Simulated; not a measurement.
# Relaxation around a Br interstitial in SrBr₂

A Br interstitial in SrBr₂, a crystal with space group Pnma: neutral, in a supercell of 49 atoms whose total spin moment was set to 1 μB. The atoms were relaxed with PBEsol.

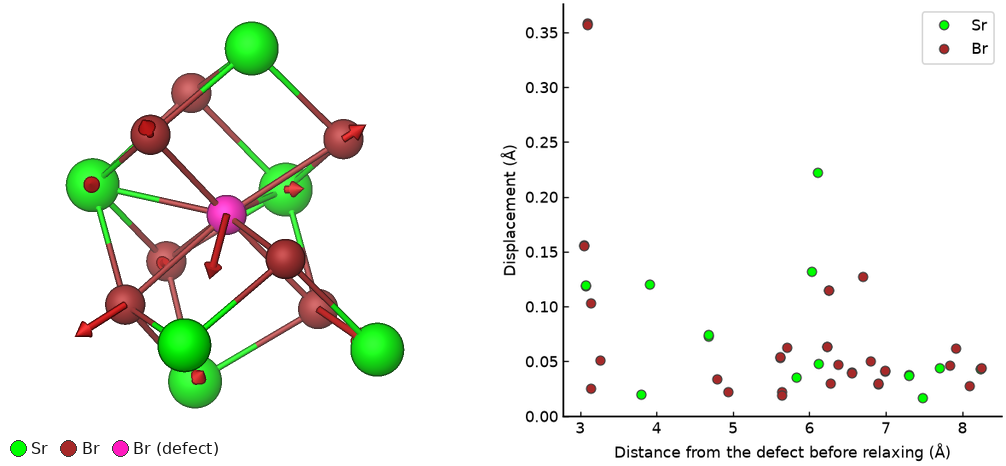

Left: the surroundings of the defect before relaxing, with arrows 4 times as long as the displacements. Right: how far each other atom moves.

The nearest neighbours of the Br atom are seven Br and two Sr. Some of them move toward it and others away: Br from 3.05–3.26 Å to 2.95–3.50 Å; Sr from 3.07 Å to 3.05 Å. One Sr from farther out comes as near as that, 3.42 Å away. Br itself leaves the site's centre by 0.41 Å. The largest displacement of another atom is 0.36 Å; beyond 4.7 Å, half the shortest distance between a defect and its periodic image, no atom moves by more than 0.23 Å.

The run (relaxation of atoms, PBEsol, spin-polarised, Sr16Br33, 49 atoms, k-mesh 1×1×1, cutoff 420 eV) took 2.5 min on 4 threads of Arm Neoverse V1, shared host.
